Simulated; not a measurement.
# CsRb and its elements: formation energy from the elements in Python

Is CsRb stable against its elements? A script is to give a formation energy from the elements; the system is CsRb and its elements.

The COD entry's cell or inner coordinates are ideal or old and differ from later refinements, so a difference from it is no clean test against experiment.

Program: the Python package of the program. Level of theory: DFT PBEsol, plane waves, PAW. These are calculated values, not measurements.

**1. Starting point**

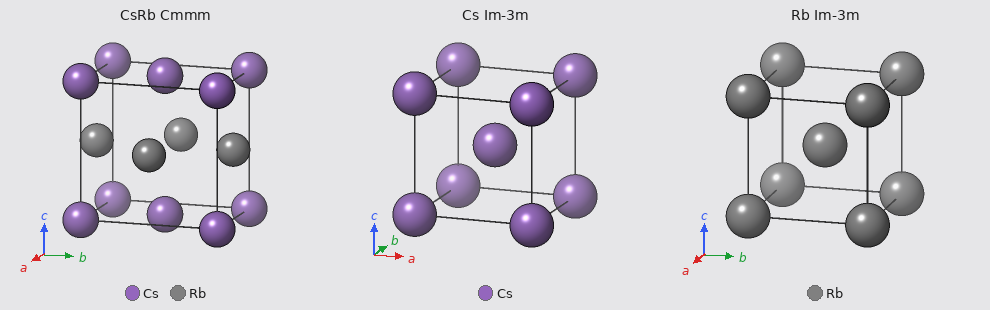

The starting structures, one conventional cell each, each at its own scale.

Input file csrb_csrb.extxyz:

```xyz
2
Lattice="3.03786378 -4.25315263 0.0 3.03786378 4.25315263 0.0 0.0 0.0 8.38994002" Properties=species:S:1:pos:R:3 pbc="T T T"
Cs    0.00000000    0.00000000    0.00000000
Rb    3.03786378    0.00000000    4.19497001
```

csrb_cs.vasp, read by the script:

```text
Cs
1.0
  -3.03350000    3.03350000    3.03350000
   3.03350000   -3.03350000    3.03350000
   3.03350000    3.03350000   -3.03350000
Cs
1
Direct
   0.00000000    0.00000000    0.00000000
```

Input file csrb_rb.cif:

```cif
data_Rb
_cell_length_a 4.854072
_cell_length_b 4.854072
_cell_length_c 4.854072
_cell_angle_alpha 109.47122
_cell_angle_beta 109.47122
_cell_angle_gamma 109.47122
_symmetry_space_group_name_H-M 'P 1'
_symmetry_Int_Tables_number 1
loop_
_symmetry_equiv_pos_as_xyz
'x, y, z'
loop_
_atom_site_label
_atom_site_type_symbol
_atom_site_fract_x
_atom_site_fract_y
_atom_site_fract_z
Rb1 Rb    0.000000    0.000000    0.000000
```

**2. The script**

csrb.py

```python
from collections import Counter
import warnings

import dft as az
from ase.io import read
import numpy as np


def run_phase(name, crystal):
    calc = crystal.calculation()
    calc = calc.basis(550)
    calc = calc.functional(az.Functional.PBESOL).kpoints(spacing=0.15)
    calc = calc.occupations('fermi_dirac', width=0.1).stress()
    calc = calc.relax(force_tolerance=0.02, max_steps=40, cell=True)
    return calc.run()


def counts(outcome):
    return Counter(site.symbol for site in outcome.lattice.sites)

def formation_energy(outcome, mu):
    n = counts(outcome)
    return (outcome.report['energy_sigma0_ev'] - sum(k * mu[element] for element, k in n.items())) / sum(n.values())


def volume_per_atom(outcome):
    return abs(np.linalg.det(outcome.lattice.cell_ang)) / len(outcome.lattice.sites)

warnings.simplefilter('ignore', az.DeckWarning)

phases = {}
csrb = az.Crystal.from_extxyz('csrb_csrb.extxyz')
phases['CsRb'] = csrb
atoms = read('csrb_cs.vasp', format='vasp')
cs = az.Crystal.from_ase(atoms)
phases['Cs'] = cs
atoms = read('csrb_rb.cif')
rb = az.Crystal.from_ase(atoms)
phases['Rb'] = rb

done = {name: run_phase(name, crystal) for name, crystal in phases.items()}

references = {'Cs': 'Cs', 'Rb': 'Rb'}
mu = {element: done[name].report['energy_sigma0_ev'] / len(done[name].lattice.sites) for element, name in references.items()}

target = done['CsRb']
heat = formation_energy(target, mu)
n = counts(target)
print('cell content:', dict(n), ' volume', round(volume_per_atom(target), 3), 'A^3/atom')
print('formation energy', round(heat, 4), 'eV/atom,', round(heat * sum(n.values()), 4), 'eV per cell')
print('bound against the elements' if heat < 0 else 'unbound against the elements')
```

**3. The calls as engine input**

The engine receives this input (first run):

```yaml
crystal:
  lattice:
    - [3.03786378, -4.25315263, 0.0]
    - [3.03786378, 4.25315263, 0.0]
    - [0.0, 0.0, 8.38994002]
  atoms:
    - { symbol: Cs, position: [0.0, 0.0, 0.0] }
    - { symbol: Rb, position: [0.5, 0.5, 0.5] }
basis:
  ecutwfc: 550.0
kpoints:
  mp_grid:
    kspacing: 0.15
hamiltonian:
  xc: pbesol
scf:
  occupations:
    method: fermi_dirac
    width: 0.1
relax:
  f_tol: 0.02
  max_steps: 40
  cell: {}
output:
  stress: true
```

**4. Running it**

The run is started by

```bash
$ python csrb.py
```

Output:

```text
cell content: {<Element.CS: 'Cs'>: 1, <Element.RB: 'Rb'>: 1}  volume 96.929 A^3/atom
formation energy 0.0018 eV/atom, 0.0036 eV per cell
unbound against the elements
```

Wall time 96 s (1 thread of Arm Neoverse V1, shared host); peak memory 0.79 GiB.

**5. What changed from run to run**

The engine's inputs for the other runs:

Run 2, against run 1:

```diff
@@ -3,3 +3,3 @@
-    - [3.03786378, -4.25315263, 0.0]
-    - [3.03786378, 4.25315263, 0.0]
-    - [0.0, 0.0, 8.38994002]
+    - [-3.0335, 3.0335, 3.0335]
+    - [3.0335, -3.0335, 3.0335]
+    - [3.0335, 3.0335, -3.0335]
@@ -8 +7,0 @@
-    - { symbol: Rb, position: [0.5, 0.5, 0.5] }
```

Run 3, against run 1:

```diff
@@ -3,3 +3,3 @@
-    - [3.03786378, -4.25315263, 0.0]
-    - [3.03786378, 4.25315263, 0.0]
-    - [0.0, 0.0, 8.38994002]
+    - [4.854072, 0.0, 0.0]
+    - [-1.61802394932047, 4.576462988008249, 0.0]
+    - [-1.61802394932047, -2.2882313864966077, 3.9633332691638747]
@@ -7,2 +7 @@
-    - { symbol: Cs, position: [0.0, 0.0, 0.0] }
-    - { symbol: Rb, position: [0.5, 0.5, 0.5] }
+    - { symbol: Rb, position: [0.0, 0.0, 0.0] }
```

**6. The engine's runs**

The 3 runs, in the order started:

| run | system | space group at the end | energy (eV/atom) | from the elements (meV/atom) | final volume (Å³/atom) | SCF cycles in all | CPU time (s) |
| --- | --- | --- | --- | --- | --- | --- | --- |
| 1 | CsRb (2 atoms) | Cmmm | -4401.3919 | 1.8 | 96.93 | 25 | 69 |
| 2 | Cs (1 atom) | Im-3m | -5585.7938 | 0.0 | 108.39 | 18 | 13 |
| 3 | Rb (1 atom) | Im-3m | -3216.9935 | 0.0 | 86.37 | 19 | 12 |

Energies are extrapolated to zero smearing width, as in the script. Totals carry meaning only in balanced differences at one level of theory.

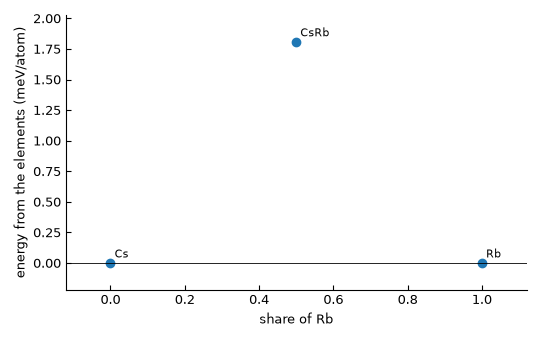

Energy from the elements against composition.

**7. The relaxation of run 1, step by step**

The steps of the relaxation:

```csv
step,energy from step 1 (eV/cell),largest force component (eV/Å),pressure (GPa),volume (Å³)
1,0.0000,0.0000,-0.22,216.80
2,-0.0024,0.0000,-0.21,215.01
3,-0.0175,0.0000,0.05,189.83
4,-0.0180,0.0000,-0.01,193.86
5,-0.0180,0.0000,-0.01,193.86
```

Step 1 is the start. Step 5 repeats the geometry before it on a plane-wave basis chosen anew for that cell, so its energy need not be comparable with the rows above.

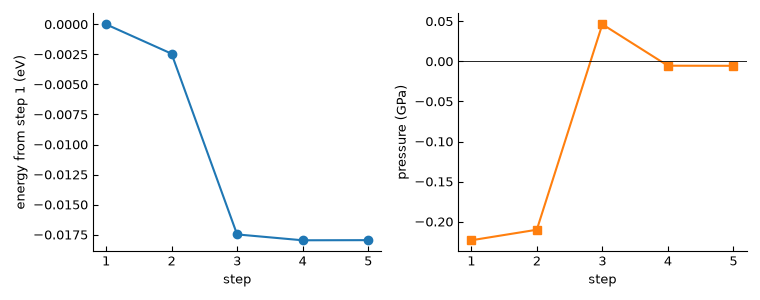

Energy and pressure along the relaxation.

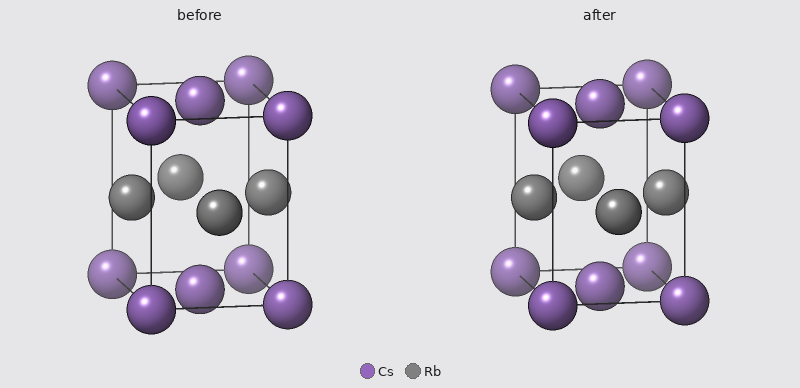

The structure before (left) and after (right) the relaxation, drawn at the same scale.

Lengths and angles in the start's conventional setting:

|  | before | after | change |
| --- | --- | --- | --- |
| a (Å) | 6.076 | 5.873 | -3.3 % |
| b (Å) | 8.506 | 8.146 | -4.2 % |
| c (Å) | 8.390 | 8.104 | -3.4 % |
| volume (Å³/atom) | 108.40 | 96.93 | -10.6 % |
| shortest distance (Å) | 5.179 | 5.004 | -3.4 % |
| space group (0.01 Å) | Cmmm | Cmmm | same |

The run keeps the 8 symmetry operations of the start, so it could not have lowered the symmetry.

**8. Path of the relaxation of run 2**

Step by step:

```
step  E - E(step 1) (eV/cell)  largest force component (eV/Å)  pressure (GPa)  volume (Å³)
   1                   0.0000                          0.0000           -0.06       111.66
   2                  -0.0001                          0.0000           -0.05       111.44
   3                  -0.0006                          0.0000            0.00       108.39
   4                  -0.0006                          0.0000            0.00       108.39
```

Step 1 is the start. Step 4 repeats the geometry before it on a plane-wave basis chosen anew for that cell, so its energy need not be comparable with the rows above.

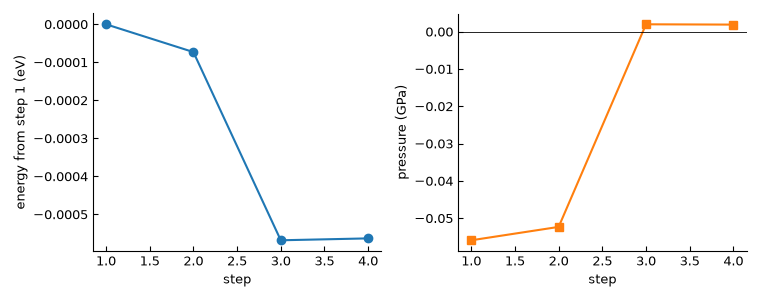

Energy and pressure along the relaxation.

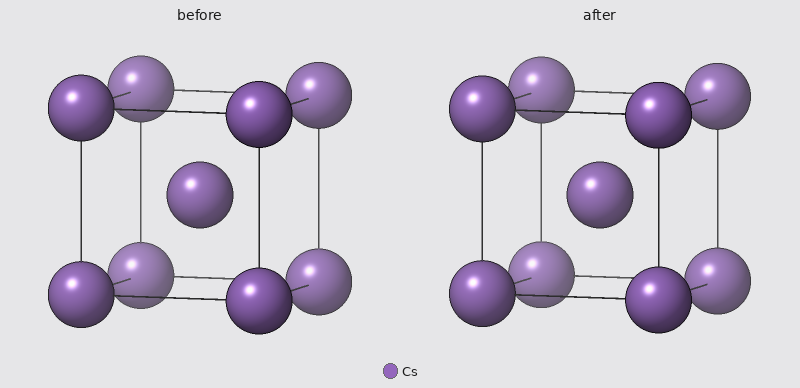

The structure before (left) and after (right) the relaxation, drawn at the same scale. The change is too small to see at this scale.

Lengths and angles in the start's conventional setting:

|  | before | after | change |
| --- | --- | --- | --- |
| a (Å) | 6.067 | 6.007 | -1.0 % |
| b (Å) | 6.067 | 6.007 | -1.0 % |
| c (Å) | 6.067 | 6.007 | -1.0 % |
| volume (Å³/atom) | 111.66 | 108.39 | -2.9 % |
| shortest distance (Å) | 5.254 | 5.202 | -1.0 % |
| space group (0.01 Å) | Im-3m | Im-3m | same |

The run keeps the 48 symmetry operations of the start, so it could not have lowered the symmetry.

**9. What came out**

| quantity | value |
| --- | --- |
| runs compared | 3 |
| energy of CsRb (run 1) from the elements | 2 meV/atom |

No cell tried lies below the elements: the best, CsRb, is 2 meV/atom above them. Temperature and entropy of mixing are left out. In run 1, the volume shrank by 10.6 % over 3 moves, and the space group stayed Cmmm. In run 2, the volume shrank by 2.9 % over 2 moves, and the space group stayed Im-3m. Reading the output:
- These metals are very soft, so angles and axial ratios aren't settled by this mesh and stress tolerance.
- The compound is the structure given, not necessarily its lowest; energies are at zero temperature, with no correction for gases. A semilocal functional's error on such energies is often 0.05 to 0.1 eV an atom, and 0.1 to 0.3 eV against gases such as O2 or F2. Whether this is the phase that is stable at ambient conditions was not tested.
